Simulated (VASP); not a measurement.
# MgO: density of states

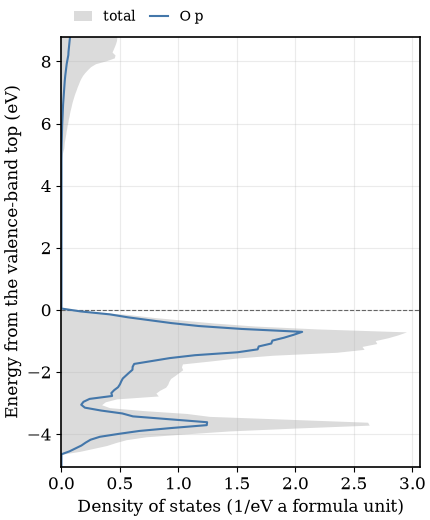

MgO in the cubic space group Fm3̄m, with a = 4.201 Å. A PBE-D3(BJ) calculation by VASP (13 × 13 × 13 k-points). The cell was relaxed with PBE-D3(BJ). Zero is the top of the valence band.

A gap of 4.80 eV parts the filled from the empty states on this mesh. The filled states reach without a break from zero down to about −4.6 eV and hold 6 electrons a formula unit; taken together they are mostly O p (about 60 %). The run's other 2 electrons a formula unit lie deeper. PBE as a rule gives too small a gap, so the measured one is probably larger. Just above the gap the states are so sparse that the curve seems empty up to about 5.2 eV. The curves by orbital and the shares of the total count only what lies inside spheres round the atoms; the rest lies between them.

Measured cost: 23 s on 2 MPI ranks of AMD EPYC 7R43 (Zen 3), shared host (VASP, SCF and DOS, PBE+D3(BJ), MgO, 2 atoms, k-mesh 13×13×13, cutoff 520 eV).
